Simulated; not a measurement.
# V_H in AlH3 (Fd-3m), charge +1

Wanted: the geometry of V_H at charge +1 in AlH3 (Fd-3m), and the states that it brings. We take a cell of 64 host atoms with 1 H taken out.

Program: an electronic-structure code. Level of theory: plane-wave PAW DFT, PBEsol; relaxation and single points of a defect supercell at fixed charge in a uniform background. Results are calculated unless marked as measured.

## (1) The structure

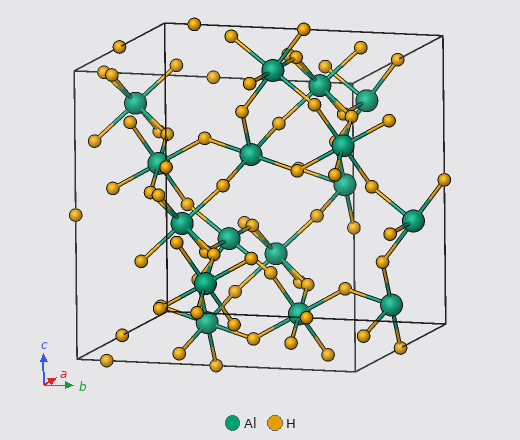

The cell as given, slightly off an axis (aluminium teal, hydrogen orange). Bonds to atoms that aren't drawn are left out. Some periodic images of atoms are drawn too.

The cell holds 63 atoms: 16 Al and 47 H. Its edges and angles: a = 9.021 Å, b = 9.021 Å, c = 9.021 Å, α = 90.0°, β = 90.0°, γ = 90.0°. It derives from AlH3 (space group Fd-3m). Nearest the centre at fractional (0.500, 0.697, 0.500): Al6 at 1.72 Å, Al16 at 1.72 Å, H63 at 2.36 Å, H47 at 2.36 Å, H41 at 2.36 Å, H57 at 2.36 Å, H20 at 2.51 Å, H33 at 2.51 Å. The cell carries charge +1.

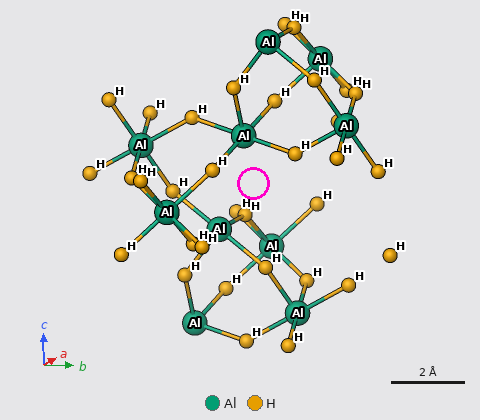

The atoms within 5 Å of the centre. A ring marks the centre wherever it is empty. Bonds to atoms that aren't drawn are left out.

The host's dielectric constants go in as inputs: 3.61 for the electrons alone, 7.73 with the ions, from a response run on this crystal (DFPT, PBEsol) at that run's own cell.

The cell's shortest repeat is 9.0 Å.

## (2) Relaxing the atoms, PBEsol

Random displacements of about 0.05 Å break the site symmetry at the start, so that the relaxation can reach a distorted minimum if there is one. Forces are taken at one point at (¼, ¼, ¼). The cell holds 1 electron fewer than the neutral one, with a uniform background that keeps it neutral on the whole.

Input file qp1.relax/input.yaml:

```yaml
crystal:
  lattice:
    - [9.02102757, 0.0, 0.0]
    - [0.0, 9.02102757, 0.0]
    - [0.0, 0.0, 9.02102757]
  atoms:
    - { symbol: Al, position: [0.125, 0.375, 0.875] }
    - { symbol: Al, position: [0.125, 0.875, 0.375] }
    - { symbol: Al, position: [0.625, 0.375, 0.375] }
    - { symbol: Al, position: [0.625, 0.875, 0.875] }
    - { symbol: Al, position: [0.375, 0.125, 0.875] }
    - { symbol: Al, position: [0.375, 0.625, 0.375] }
    - { symbol: Al, position: [0.875, 0.125, 0.375] }
    - { symbol: Al, position: [0.875, 0.625, 0.875] }
    - { symbol: Al, position: [0.375, 0.375, 0.625] }
    - { symbol: Al, position: [0.375, 0.875, 0.125] }
    - { symbol: Al, position: [0.875, 0.375, 0.125] }
    - { symbol: Al, position: [0.875, 0.875, 0.625] }
    - { symbol: Al, position: [0.125, 0.125, 0.625] }
    - { symbol: Al, position: [0.125, 0.625, 0.125] }
    - { symbol: Al, position: [0.625, 0.125, 0.125] }
    - { symbol: Al, position: [0.625, 0.625, 0.625] }
    - { symbol: H, position: [0.0, 0.0, 0.30329928] }
    - { symbol: H, position: [0.0, 0.5, 0.80329928] }
    - { symbol: H, position: [0.5, 0.0, 0.80329928] }
    - { symbol: H, position: [0.5, 0.5, 0.30329928] }
    - { symbol: H, position: [0.0, 0.0, 0.69670072] }
    - { symbol: H, position: [0.0, 0.5, 0.19670072] }
    - { symbol: H, position: [0.5, 0.0, 0.19670072] }
    - { symbol: H, position: [0.5, 0.5, 0.69670072] }
    - { symbol: H, position: [0.0, 0.30329928, 0.0] }
    - { symbol: H, position: [0.0, 0.80329928, 0.5] }
    - { symbol: H, position: [0.5, 0.30329928, 0.5] }
    - { symbol: H, position: [0.5, 0.80329928, 0.0] }
    - { symbol: H, position: [0.0, 0.19670072, 0.5] }
    - { symbol: H, position: [0.0, 0.69670072, 0.0] }
    - { symbol: H, position: [0.5, 0.19670072, 0.0] }
    - { symbol: H, position: [0.30329928, 0.0, 0.0] }
    - { symbol: H, position: [0.30329928, 0.5, 0.5] }
    - { symbol: H, position: [0.80329928, 0.0, 0.5] }
    - { symbol: H, position: [0.80329928, 0.5, 0.0] }
    - { symbol: H, position: [0.19670072, 0.0, 0.5] }
    - { symbol: H, position: [0.19670072, 0.5, 0.0] }
    - { symbol: H, position: [0.69670072, 0.0, 0.0] }
    - { symbol: H, position: [0.69670072, 0.5, 0.5] }
    - { symbol: H, position: [0.25, 0.25, 0.94670072] }
    - { symbol: H, position: [0.25, 0.75, 0.44670072] }
    - { symbol: H, position: [0.75, 0.25, 0.44670072] }
    - { symbol: H, position: [0.75, 0.75, 0.94670072] }
    - { symbol: H, position: [0.25, 0.25, 0.55329928] }
    - { symbol: H, position: [0.25, 0.75, 0.05329928] }
    - { symbol: H, position: [0.75, 0.25, 0.05329928] }
    - { symbol: H, position: [0.75, 0.75, 0.55329928] }
    - { symbol: H, position: [0.25, 0.44670072, 0.75] }
    - { symbol: H, position: [0.25, 0.94670072, 0.25] }
    - { symbol: H, position: [0.75, 0.44670072, 0.25] }
    - { symbol: H, position: [0.75, 0.94670072, 0.75] }
    - { symbol: H, position: [0.25, 0.05329928, 0.75] }
    - { symbol: H, position: [0.25, 0.55329928, 0.25] }
    - { symbol: H, position: [0.75, 0.05329928, 0.25] }
    - { symbol: H, position: [0.75, 0.55329928, 0.75] }
    - { symbol: H, position: [0.44670072, 0.25, 0.75] }
    - { symbol: H, position: [0.44670072, 0.75, 0.25] }
    - { symbol: H, position: [0.94670072, 0.25, 0.25] }
    - { symbol: H, position: [0.94670072, 0.75, 0.75] }
    - { symbol: H, position: [0.05329928, 0.25, 0.75] }
    - { symbol: H, position: [0.05329928, 0.75, 0.25] }
    - { symbol: H, position: [0.55329928, 0.25, 0.25] }
    - { symbol: H, position: [0.55329928, 0.75, 0.75] }
  host:
    repeats: [1, 1, 1]
    atoms:
      - { symbol: Al, position: [0.125, 0.375, 0.875] }
      - { symbol: Al, position: [0.125, 0.875, 0.375] }
      # ... 62 more atoms of the perfect host
total_charge: 1
basis:
  ecutwfc: 420
  xc_grid: 2
hamiltonian:
  xc: pbesol
kpoints:
  mp_grid: { grid: [1, 1, 1], shift: [0.25, 0.25, 0.25] }
scf:
  occupations: { method: fixed }
  max_iter: 80
output:
  forces: true
  charged_corrections:
    epsilon: 3.61
    static_epsilon: 7.73
    defect_position: [0.5, 0.696701, 0.5]
relax:
  f_tol: 0.02
  max_steps: 80
  random_displacement: { amplitude: 0.05, seed: 2680 }
checkpoint:
  write: "../qp1.relax.run"
  compress: false
  write_wavefunctions: true
  write_every: 100000
```

Launch:

```
$ dft run input.yaml --threads 4 --pin off --max-ram 7536MiB --backend cpu --events-out ev --progress --plain --runs-dir out
```

Numbers of over 12 decimals in the logs are rounded to 6 here.

Output:

```text
[... repeated set-up lines and file paths are left out, and long positions are rounded to six places ...]
Engine: dft, aarch64-unknown-linux-gnu
Pseudopotentials: kind: paw
Pseudopotential: Al, paw, valence charge 3, recommended cutoff 420 eV (normal), Al.paw
Pseudopotential: H, paw, valence charge 1, recommended cutoff 420 eV (normal), H.paw
Functional definition: PBEsol
  exchange = pbesol_x
  correlation = pbesol_c
Crystal: 63 atoms, lattice volume = 734.122 Å³
Basis set: ecut = 420 eV, 14363 PW (Γ), exchange–correlation on 128×128×128 points (8 copies of the dense FFT grid, shifted against one another)
Bands: 110, of which v1, the nominal top of the filled ones, is band 47 counted from 1 (46 counted from 0)
Symmetry: 1 space group operations
k-points: 1
Non-local potential: Al, projectors of the file, l = 0: 2, l = 1: 2, l = 2: 1
Non-local potential: H, projectors of the file, l = 0: 2, l = 1: 1
PAW form: soft (Blöchl's): semilocal exchange-correlation on the pseudo side does not see the compensation charge
PAW frozen core: Al, regenerated for the run's functional, and the local potential with it (the file was generated under x = pbe(κ = 0.804, μ = 0.219515), c = pbe(β = 0.066725))
PAW one-centre angular grid: Al, 110 points (default); XC on 64 Gauss nodes
PAW one-centre angular grid: H, 110 points (default); XC on 64 Gauss nodes
Initial density: superposition of atomic densities (neutral atoms scaled as one to the charged cell's electrons: chi_scale 0, normalization atom), corrected by the library's trained network
Initial wavefunctions: pseudopotential atomic-orbital guess
Functional: x = pbesol(κ = 0.804, μ = 0.123457), c = pbesol(β = 0.046)
SCF iter   1: F=—  HF=-9126.804186 eV  |F-HF|=—  |Δ(HF+E_count)|=         —  Δρ=8.15e-3  dr2=1.28e0  ethr=1.77e-3  ⟨swp⟩=5.0  Hψ=377  notcnv=0  defer=59
preconditioner: auto → Resta (q_TF=auto, 1.937 Å⁻¹)  ε∞=2.5  [insulator: Δε(μ)=1.736 eV  Ē_g=10.734 eV  n_scr=80 (ndim 8)  ℏωp=13.3 eV  f_vac=0.152  ε∞_Penn≈2.5  vacuum switching on, ρ_ref=8.4e-3 e/Å³]
SCF iter   2: F=—  HF=-9126.467455 eV  |F-HF|=—  |Δ(HF+E_count)|=   3.37e-1  Δρ=4.11e-3  dr2=1.40e-1  ethr=1.36e-3  ⟨swp⟩=2.0  Hψ=120  notcnv=0  defer=61
SCF iter   3: F=—  HF=-9126.436253 eV  |F-HF|=—  |Δ(HF+E_count)|=   3.12e-2  Δρ=1.05e-3  dr2=9.57e-3  ethr=1.49e-4  ⟨swp⟩=2.0  Hψ=82  notcnv=0  defer=61
SCF iter   4: F=—  HF=-9126.435899 eV  |F-HF|=—  |Δ(HF+E_count)|=   3.54e-4  Δρ=1.86e-4  dr2=3.26e-4  ethr=1.02e-5  ⟨swp⟩=2.0  Hψ=142  notcnv=0  defer=61
SCF iter   5: F=—  HF=-9126.436101 eV  |F-HF|=—  |Δ(HF+E_count)|=   2.02e-4  Δρ=3.73e-5  dr2=1.59e-5  ethr=3.47e-7  ⟨swp⟩=2.0  Hψ=103  notcnv=0  defer=61
SCF iter   6: F=-9126.436110 eV  HF=-9126.436109 eV  |F-HF|=7.19e-7  |Δ(HF+E_count)|=   8.23e-6  Δρ=9.66e-6  dr2=1.18e-6  ethr=1.06e-8  ⟨swp⟩=4.0  Hψ=248  notcnv=0
SCF 1 converged in 6 iterations: F = -9126.436110 eV  dr2 = 1.18e-6
  greatest PAW one-centre occupation: 0.406 electrons in one spin orbital (limit 2), on the Al atom at site 15 (counted from 0), in its partial waves of l = 0
relax step   1: F+E_penalty+E_count = -9126.43610955 eV  Δ(F+E_penalty+E_count) = +0.000e0 eV  max|allowed force component| = 1.631e0 eV/Å  Δτ_max = 0.0000 Å  (6 SCF iters, dr2 threshold 1.00e-5 eV, accepted)
[... the SCF cycles and remarks between the steps are left out from here to the last step ...]
relax step   2: F+E_penalty+E_count = -9127.81999681 eV  Δ(F+E_penalty+E_count) = -1.384e0 eV  max|allowed force component| = 5.623e-1 eV/Å  Δτ_max = 0.1947 Å  (5 SCF iters, dr2 threshold 1.00e-4 eV, accepted)
relax step   3: F+E_penalty+E_count = -9128.11596888 eV  Δ(F+E_penalty+E_count) = -2.960e-1 eV  max|allowed force component| = 3.722e-1 eV/Å  Δτ_max = 0.1937 Å  (5 SCF iters, dr2 threshold 1.98e-5 eV, accepted)
relax step   4: F+E_penalty+E_count = -9128.14926802 eV  Δ(F+E_penalty+E_count) = -3.330e-2 eV  max|allowed force component| = 5.794e-2 eV/Å  Δτ_max = 0.0543 Å  (4 SCF iters, dr2 threshold 1.65e-5 eV, accepted)
relax step   5: F+E_penalty+E_count = -9128.14987618 eV  Δ(F+E_penalty+E_count) = -6.082e-4 eV  max|allowed force component| = 4.018e-2 eV/Å  Δτ_max = 0.0301 Å  (5 SCF iters, accepted)
relax step   6: F+E_penalty+E_count = -9128.15302096 eV  Δ(F+E_penalty+E_count) = -3.145e-3 eV  max|allowed force component| = 1.621e-2 eV/Å  Δτ_max = 0.0131 Å  (5 SCF iters, accepted)
relax step   7: F+E_penalty+E_count = -9128.15310920 eV  Δ(F+E_penalty+E_count) = -8.824e-5 eV  max|allowed force component| = 4.131e-3 eV/Å  Δτ_max = 0.0043 Å  (4 SCF iters, accepted)
relax step   8: F+E_penalty+E_count = -9128.15313971 eV  Δ(F+E_penalty+E_count) = -3.050e-5 eV  max|allowed force component| = 2.595e-3 eV/Å  Δτ_max = 0.0020 Å  (3 SCF iters, accepted)
relax step   9: F+E_penalty+E_count = -9128.15318508 eV  Δ(F+E_penalty+E_count) = -4.538e-5 eV  max|allowed force component| = 2.937e-3 eV/Å  Δτ_max = 0.0053 Å  (4 SCF iters, accepted)
relax step  10: F+E_penalty+E_count = -9128.15327232 eV  Δ(F+E_penalty+E_count) = -8.724e-5 eV  max|allowed force component| = 6.031e-3 eV/Å  Δτ_max = 0.0112 Å  (5 SCF iters, accepted)
relax step  11: F+E_penalty+E_count = -9128.15391086 eV  Δ(F+E_penalty+E_count) = -6.385e-4 eV  max|allowed force component| = 5.450e-2 eV/Å  Δτ_max = 0.1237 Å  (6 SCF iters, accepted)
relax step  12: F+E_penalty+E_count = -9128.15512360 eV  Δ(F+E_penalty+E_count) = -1.213e-3 eV  max|allowed force component| = 6.718e-2 eV/Å  Δτ_max = 0.0275 Å  (4 SCF iters, dr2 threshold 2.97e-6 eV, accepted)
relax step  13: F+E_penalty+E_count = -9128.15681662 eV  Δ(F+E_penalty+E_count) = -1.693e-3 eV  max|allowed force component| = 8.401e-2 eV/Å  Δτ_max = 0.0333 Å  (4 SCF iters, dr2 threshold 4.51e-6 eV, accepted)
relax step  14: F+E_penalty+E_count = -9128.15912480 eV  Δ(F+E_penalty+E_count) = -2.308e-3 eV  max|allowed force component| = 8.453e-2 eV/Å  Δτ_max = 0.0110 Å  (3 SCF iters, dr2 threshold 7.06e-6 eV, accepted)
relax step  15: F+E_penalty+E_count = -9128.19882526 eV  Δ(F+E_penalty+E_count) = -3.970e-2 eV  max|allowed force component| = 1.282e-1 eV/Å  Δτ_max = 0.1945 Å  (5 SCF iters, dr2 threshold 7.15e-6 eV, accepted)
relax step  16: F+E_penalty+E_count = -9128.22395867 eV  Δ(F+E_penalty+E_count) = -2.513e-2 eV  max|allowed force component| = 1.978e-1 eV/Å  Δτ_max = 0.1946 Å  (5 SCF iters, dr2 threshold 1.64e-5 eV, accepted)
relax step  17: F+E_penalty+E_count = -9128.13416549 eV  Δ(F+E_penalty+E_count) = +8.979e-2 eV  max|allowed force component| = 5.575e-1 eV/Å  Δτ_max = 0.2000 Å  (5 SCF iters, dr2 threshold 3.91e-5 eV, rejected (line search))
relax step  18: F+E_penalty+E_count = -9128.23746546 eV  Δ(F+E_penalty+E_count) = -1.351e-2 eV  max|allowed force component| = 3.322e-2 eV/Å  Δτ_max = 0.0629 Å  (7 SCF iters, accepted)
relax step  19: F+E_penalty+E_count = -9128.23604972 eV  Δ(F+E_penalty+E_count) = +1.416e-3 eV  max|allowed force component| = 5.161e-2 eV/Å  Δτ_max = 0.0383 Å  (5 SCF iters, rejected (line search))
SCF iter   1: F=—  HF=-9128.239550 eV  |F-HF|=—  |Δ(HF+E_count)|=         —  Δρ=9.80e-4  dr2=5.07e-3  ethr=5.50e-5  ⟨swp⟩=5.0  Hψ=203  notcnv=0  defer=60
SCF iter   2: F=—  HF=-9128.238548 eV  |F-HF|=—  |Δ(HF+E_count)|=   1.00e-3  Δρ=4.93e-4  dr2=1.27e-3  ethr=5.39e-6  ⟨swp⟩=1.0  Hψ=118  notcnv=0  defer=60
SCF iter   3: F=—  HF=-9128.238256 eV  |F-HF|=—  |Δ(HF+E_count)|=   2.92e-4  Δρ=2.40e-5  dr2=4.95e-6  ethr=1.35e-6  ⟨swp⟩=3.0  Hψ=103  notcnv=0  defer=55
SCF iter   4: F=—  HF=-9128.238476 eV  |F-HF|=—  |Δ(HF+E_count)|=   2.21e-4  Δρ=6.57e-6  dr2=5.69e-7  ethr=5.26e-9  ⟨swp⟩=2.0  Hψ=95  notcnv=0  defer=55
SCF iter   5: F=-9128.238477 eV  HF=-9128.238477 eV  |F-HF|=3.19e-8  |Δ(HF+E_count)|=   4.77e-7  Δρ=1.31e-6  dr2=3.35e-8  ethr=1.06e-10  ⟨swp⟩=4.0  Hψ=255  notcnv=0
SCF 20 converged in 5 iterations: F = -9128.238477 eV  dr2 = 3.35e-8
relax step  20: F+E_penalty+E_count = -9128.23847673 eV  Δ(F+E_penalty+E_count) = -1.011e-3 eV  max|allowed force component| = 7.215e-3 eV/Å  Δτ_max = 0.0185 Å  (5 SCF iters, accepted)
NSCF: frozen V_eff on 1 k-points
the band table was solved once a step of the walk had ended and its energy, with any forces and stress, was formed, with the checks that follow a solve (829 applications of the Hamiltonian). They found nothing against the state; [...]
SCF converged after 5 iterations
Free energy (F): -9128.238477 eV
Harris-Foulkes:  -9128.238477 eV  (|F-HF|=3.19e-8)
Internal energy: -9128.238477 eV  (E = F + TS)
E sigma→0 (E₀):  -9128.238477 eV
Fermi energy:    -0.602013 eV
--- Per-component energies (eV) ---
  E_band       = -383.268528
  E_kinetic    = 1018.718787
  E_local      = -1575.070278  (includes V_loc(G=0)·N_el)
  E_nonlocal   = 223.873599
  E_hartree    = 516.277591
  E_xc         = -1037.336020
  E_vxc        = -996.719372  (∫ρ·V_xc dr)
  E_paw        = -7298.053731  (= ΣΔE_a)
  E_vpaw       = -86.568091  (= ΣTr[D̂ρ^β])
  E_aug_tail   = -0.058470  (compensation charges beyond the density's cutoff)
  E_ewald      = -976.896179
  E_core_change = 0.306224  (= ΣΔE_core)
  E_smearing   = -0.000000  (= −TS)
  E_closure    = 0.000000  (closes the sum)
  E_deformation_potential = 7.411667  (in the stress; not in F)
  Σ components = -9128.238477   (vs F -9128.238477, Δ=0.00e0)
--- Forces (eV/Å), atoms counted from 1 ---
  atom   1  Al    -0.00206070    -0.00049430    -0.00018755
  atom   2  Al    -0.00378257     0.00145863    -0.00214323
  [... 3 atoms left out ...]
  atom   6  Al     0.00186479    -0.00714023     0.00145846
  [... 9 atoms left out ...]
  atom  16  Al     0.00078757    -0.00313511    -0.00108294
  [... 3 atoms left out ...]
  atom  20  H     -0.00210270    -0.00593105    -0.00217313
  [... 3 atoms left out ...]
  atom  24  H     -0.00206644    -0.00414879     0.00100107
  [... 8 atoms left out ...]
  atom  33  H     -0.00255299     0.00031620    -0.00376246
  [... 5 atoms left out ...]
  atom  39  H      0.00334040    -0.00149409     0.00239226
  [... 1 atom left out ...]
  atom  41  H     -0.00108686    -0.00104046    -0.00062216
  [... 5 atoms left out ...]
  atom  47  H     -0.00160537    -0.00118558     0.00366262
  [... 9 atoms left out ...]
  atom  57  H     -0.00186582     0.00103507     0.00150116
  [... 5 atoms left out ...]
  atom  63  H      0.00370688    -0.00224896    -0.00224860
  max |Σ_I F_I| component: 1.11e-4 eV/Å
--- Charged-cell corrections in eV (Makov–Payne, q = +1.000 e, ε = 7.730) ---
  F (periodic)     = -9128.238477  (uncorrected; the corrections below are reported, never added to it)
  E_corr1          = +0.292948  (monopole, q²α_M/2εL)
  F Makov-Payne    = -9127.945528  (F + E_corr1; no measured alignment; for a localised charge, not one spread in a band: unchecked)
  no potential alignment in this run, which stands beside a crystal: run the host's input off dft write-host-input, and read the two finished runs by dft place-levels (neither reads a slab, a wire or a sheet, whose cell leaves a vacuum)
--- Band table (eV) ---
  k-point 0: bands = ["-8.9205", "-8.4611", "-8.3725", "-8.3022", [... 102 left out ...] "9.4315", "9.5347", "9.5847", "9.6716"]
--- Relaxed structure (20 steps of the walk, 18 accepted, 0 SCFs on fresh bases) ---
  F+E_penalty+E_count = -9128.23847673 eV   max|allowed force component| = 7.215e-3 eV/Å
  atoms:
    - { symbol: Al, position: [0.119070, 0.376491, 0.867487] }
    - { symbol: Al, position: [0.127616, 0.870812, 0.377411] }
    [... 3 atoms left out ...]
    - { symbol: Al, position: [0.357756, 0.613550, 0.355141] }
    [... 9 atoms left out ...]
    - { symbol: Al, position: [0.643810, 0.613447, 0.643517] }
    [... 3 atoms left out ...]
    - { symbol: H, position: [0.529108, 0.540103, 0.361438] }
    [... 3 atoms left out ...]
    - { symbol: H, position: [0.472038, 0.539228, 0.638936] }
    [... 8 atoms left out ...]
    - { symbol: H, position: [0.284833, 0.481801, 0.471189] }
    [... 5 atoms left out ...]
    - { symbol: H, position: [0.716873, 0.481386, 0.527161] }
    [... 1 atom left out ...]
    - { symbol: H, position: [0.264876, 0.743460, 0.451831] }
    [... 5 atoms left out ...]
    - { symbol: H, position: [0.735458, 0.744563, 0.545703] }
    [... 9 atoms left out ...]
    - { symbol: H, position: [0.443102, 0.750285, 0.250455] }
    [... 5 atoms left out ...]
    - { symbol: H, position: [0.557721, 0.750634, 0.748106] }
```

The job ended after 42 s (4 threads of Arm Neoverse V1, shared host; peak memory 0.77 GiB; 2.6 min of CPU time).

The steps of the relaxation:

```tsv
step	energy less that of the first step (eV)	largest force component (eV/Å)
1	0.0000	1.6306
2	-1.3839	0.5623
3	-1.6799	0.3722
4	-1.7132	0.0579
5	-1.7138	0.0402
6	-1.7169	0.0162
7	-1.7170	0.0041
8	-1.7170	0.0026
9	-1.7171	0.0029
10	-1.7172	0.0060
11	-1.7178	0.0545
12	-1.7190	0.0672
13	-1.7207	0.0840
14	-1.7230	0.0845
15	-1.7627	0.1282
16	-1.7878	0.1978
17	-1.6981	0.5575
18	-1.8014	0.0332
19	-1.7999	0.0516
20	-1.8024	0.0072
```

Relaxation steps 17, 19 were tried and not accepted.

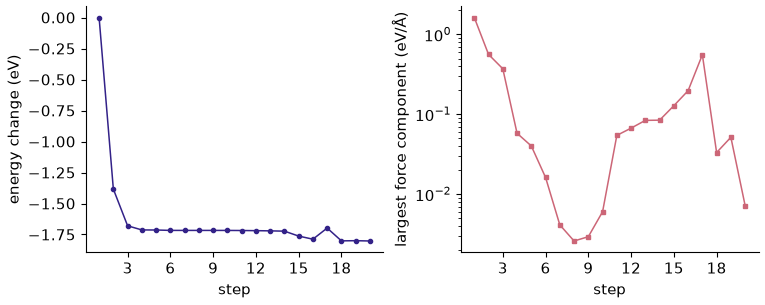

Energy and largest force along the relaxation.

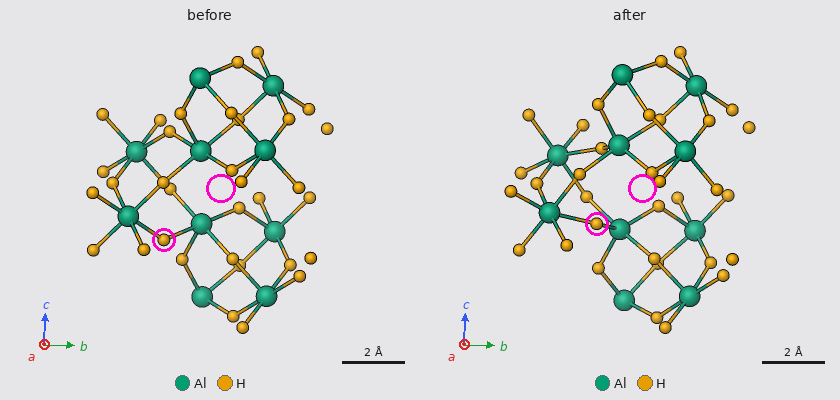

Before and after: the atoms that start within 5 Å of the centre. H20, which moves most, is ringed if it is among them. A ring with no atom in it marks the empty centre. Bonds to atoms that aren't drawn are left out.

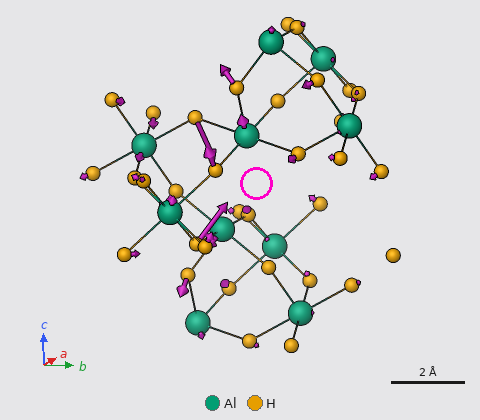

Displacements in the relaxation from the typed sites near the centre, exaggerated, the mean shift taken out; the longest in the cell stands for 0.69 Å. A ring marks the centre wherever it is empty. Bonds to atoms that aren't drawn are left out.

The atoms that moved most (Å, from the sites as typed, ahead of the random displacement, the mean shift of all atoms taken out):

```tsv
atom	dx	dy	dz	length
H20	0.256	0.356	0.532	0.689
H24	-0.258	0.348	-0.514	0.672
H55	-0.143	-0.158	0.303	0.370
H53	0.146	-0.149	-0.303	0.368
H39	0.176	-0.174	0.252	0.353
H33	-0.173	-0.170	-0.253	0.350
Al16	0.164	-0.110	0.174	0.263
Al6	-0.162	-0.109	-0.172	0.260
```

The largest force component ends at 0.0072 eV/Å, within the tolerance of 0.02 eV/Å. The energy fell by 1.80 eV, counted from the randomly displaced start.

The atoms nearest to the centre after the run:

```tsv
atom	distance (Å)
H20	1.904
H24	1.911
Al6	1.979
Al16	1.981
H41	2.206
H47	2.206
H63	2.349
H57	2.359
```

(Part 1 of 2 ends here.)

[Logs are printed without paths, hosts, clocks, repeated set-up lines and the standing remarks that a program may print on its own settings, such as how far it seeks lower states.]

[Hosts, paths, dates, database ids (printed as entryN), source tags and the programs' standing remarks are cut or masked in the printed files.]

[A defect's name tells the site on which it was built; relaxed atoms can leave that site.]

[For some hosts the program warned that the k-mesh of the response run may be too coarse for force constants and the static dielectric constant; such warnings are not shown here.]
